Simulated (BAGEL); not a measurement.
**HF/aug-cc-pVDZ (density fitting with qzvpp-jkfit) run of CH5N (methylamine)**

What is the vertical ionisation energy of CH5N (methylamine) at HF/aug-cc-pVDZ (density fitting with qzvpp-jkfit)? 

The results are computed with BAGEL 1.2.2.

**What was measured.**

NIST CCCBDB quotes, for the gas: dipole moment 1.31 D.

The runs below are set against these values where they give the same quantity.

**1. The system as given**

The species is CH5N (7 atoms), meant as a singlet with charge 0. As SMILES, `CN`. The shape is that of a PBE0-D4/def2-TZVP optimisation.

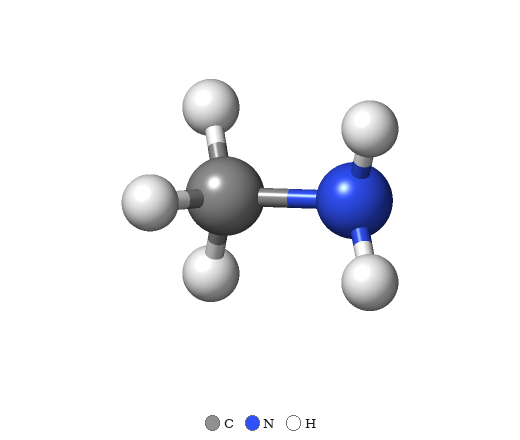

The structure, seen from a chosen angle (carbon grey, nitrogen blue, hydrogen white).

**2. A single-point energy at HF/aug-cc-pVDZ (density fitting with qzvpp-jkfit)**

input.json

```json
{ "bagel": [

{
  "title": "molecule",
  "basis": "aug-cc-pvdz.json",
  "df_basis": "qzvpp-jkfit",
  "angstrom": "true",
  "geometry": [
    { "atom": "C", "xyz": [   -0.473800,   -0.138400,   -0.281500 ] },
    { "atom": "N", "xyz": [    0.801600,    0.390900,    0.170500 ] },
    { "atom": "H", "xyz": [   -0.984400,   -0.806400,    0.427500 ] },
    { "atom": "H", "xyz": [   -0.327200,   -0.690700,   -1.212500 ] },
    { "atom": "H", "xyz": [   -1.150500,    0.689300,   -0.505500 ] },
    { "atom": "H", "xyz": [    1.448000,   -0.360600,    0.373500 ] },
    { "atom": "H", "xyz": [    0.686300,    0.915800,    1.027900 ] }
  ]
},
{
  "title": "hf"
},
{
  "title": "print",
  "file": "orbitals.molden",
  "orbitals": "true"
}

]}
```

The basis set aug-cc-pVDZ is read from a file made from the Basis Set Exchange's data (not shown).

Launch:

```
$ BAGEL_NUM_THREADS=1 BAGEL input.json > input.out
```

Log:

```text
* using 1 threads per process

  ===============================================================
  ===============================================================

  *** Geometry ***

  { "atom" : "C", "xyz" : [     -0.895352,     -0.261538,     -0.531958 ] },
  { "atom" : "N", "xyz" : [      1.514804,      0.738694,      0.322198 ] },
  { "atom" : "H", "xyz" : [     -1.860246,     -1.523875,      0.807858 ] },
  { "atom" : "H", "xyz" : [     -0.618318,     -1.305234,     -2.291293 ] },
  { "atom" : "H", "xyz" : [     -2.174130,      1.302588,     -0.955257 ] },
  { "atom" : "H", "xyz" : [      2.736323,     -0.681435,      0.705813 ] },
  { "atom" : "H", "xyz" : [      1.296919,      1.730611,      1.942449 ] },

  Number of auxiliary basis functions:      242

  Since a DF basis is specified, we compute 2- and 3-index integrals:
    o Being stored without compression. Storage requirement is 0.016 GB

  Number of basis functions:       91
  Number of electrons      :       18

    * METHOD: MOLECULE                             0.06

  *** RHF ***

  === Nuclear Repulsion ===
    42.1408785982

      * DIIS with orbital gradients will be used.

  === RHF iteration (aug-cc-pvdz.json) ===
      0        -94.89593472          0.02936844           0.01
      1        -95.11641634          0.02157946           0.01
      2        -95.22870763          0.00240541           0.01
      3        -95.23064959          0.00056622           0.01
      4        -95.23075578          0.00017329           0.01
      5        -95.23076878          0.00003319           0.01
      6        -95.23076956          0.00000868           0.01
      7        -95.23076961          0.00000244           0.01
      8        -95.23076962          0.00000065           0.01
      9        -95.23076962          0.00000018           0.01
     10        -95.23076962          0.00000007           0.01
     11        -95.23076962          0.00000002           0.01
     12        -95.23076962          0.00000001           0.01
    * SCF iteration converged.

    * Permanent dipole moment:
           (    0.181414,     0.314374,    -0.402063) a.u.

    * METHOD: HF                                   0.24

    * METHOD: PRINT                                0.01

  ===============================================================
```

Wall time 0.5 s (1 thread of Arm Neoverse V2, shared host).

**3. The doublet cation, same level**

input.json

```json
{ "bagel": [

{
  "title": "molecule",
  "basis": "aug-cc-pvdz.json",
  "df_basis": "qzvpp-jkfit",
  "angstrom": true,
  "geometry": [
    { "atom": "C", "xyz": [      -0.473800,      -0.138400,      -0.281500 ] },
    { "atom": "N", "xyz": [       0.801600,       0.390900,       0.170500 ] },
    { "atom": "H", "xyz": [      -0.984400,      -0.806400,       0.427500 ] },
    { "atom": "H", "xyz": [      -0.327200,      -0.690700,      -1.212500 ] },
    { "atom": "H", "xyz": [      -1.150500,       0.689300,      -0.505500 ] },
    { "atom": "H", "xyz": [       1.448000,      -0.360600,       0.373500 ] },
    { "atom": "H", "xyz": [       0.686300,       0.915800,       1.027900 ] }
  ]
},

{ "title": "uhf", "charge": 1, "nopen": 1 },

{ "title": "print", "file": "orbitals.molden", "orbitals": true }

]}
```

The basis set aug-cc-pVDZ is read from a file made from the Basis Set Exchange's data (not shown).

Launch:

```
$ BAGEL_NUM_THREADS=1 BAGEL input.json > input.out
```

Log:

```text
* using 1 threads per process

  ===============================================================
  ===============================================================

  *** Geometry ***

  { "atom" : "C", "xyz" : [     -0.895352,     -0.261538,     -0.531958 ] },
  { "atom" : "N", "xyz" : [      1.514804,      0.738694,      0.322198 ] },
  { "atom" : "H", "xyz" : [     -1.860246,     -1.523875,      0.807858 ] },
  { "atom" : "H", "xyz" : [     -0.618318,     -1.305234,     -2.291293 ] },
  { "atom" : "H", "xyz" : [     -2.174130,      1.302588,     -0.955257 ] },
  { "atom" : "H", "xyz" : [      2.736323,     -0.681435,      0.705813 ] },
  { "atom" : "H", "xyz" : [      1.296919,      1.730611,      1.942449 ] },

  Number of auxiliary basis functions:      242

  Since a DF basis is specified, we compute 2- and 3-index integrals:
    o Being stored without compression. Storage requirement is 0.016 GB

  Number of basis functions:       91
  Number of electrons      :       18

    * METHOD: MOLECULE                             0.06

  *** Open-shell HF ***

  === Nuclear Repulsion ===
    42.1408785982

      * DIIS with orbital gradients will be used.

  === UHF iteration (aug-cc-pvdz.json) ===
      0        -94.69562458          0.03924613           0.02
      1        -94.85280310          0.02717105           0.03
      2        -94.89835109          0.01167238           0.03
      3        -94.91605928          0.00405623           0.03
      4        -94.92167209          0.00175592           0.03
      5        -94.92324304          0.00067664           0.03
      6        -94.92344863          0.00013597           0.03
      7        -94.92346800          0.00006505           0.03
      8        -94.92347433          0.00002576           0.03
      9        -94.92347525          0.00000962           0.03
     10        -94.92347534          0.00000337           0.03
     11        -94.92347535          0.00000183           0.03
     12        -94.92347535          0.00000064           0.03
     13        -94.92347535          0.00000020           0.03
     14        -94.92347535          0.00000007           0.03
     15        -94.92347535          0.00000004           0.03
     16        -94.92347535          0.00000002           0.03
     17        -94.92347535          0.00000001           0.03
    * SCF iteration converged.

    * S^2 (UHF) is 0.7614

    * Permanent dipole moment:
           (   -0.490098,    -0.005103,    -0.560575) a.u.

    * METHOD: UHF                                  0.57

    * METHOD: PRINT                                0.01

  ===============================================================
```

Wall time 0.8 s (1 thread of Arm Neoverse V2, shared host).

**4. What came out**

Level: HF/aug-cc-pVDZ (density fitting with qzvpp-jkfit).

| quantity | value |
| --- | --- |
| singlet CH5N: total energy | -95.23077 Eh |
| singlet CH5N: dipole moment | 1.38 D |
| singlet CH5N: HOMO energy | -10.58 eV |
| singlet CH5N: LUMO energy | 0.97 eV |
| singlet CH5N: HOMO–LUMO gap | 11.56 eV |
| doublet cation: total energy | -94.92348 Eh |
| doublet cation: ⟨S²⟩ | 0.761 |
| vertical ionisation energy (to the doublet cation) | 8.362 eV |

**Reading.** The vertical ionisation energy comes to 8.36 eV (193 kcal/mol). The negative HOMO energy of the first species, 10.58 eV, lies 2.22 eV above that difference. At HF/aug-cc-pVDZ: Experiment gives 1.31 D for the dipole moment (NIST CCCBDB), so the computed value is 0.07 D (5 %) too high.
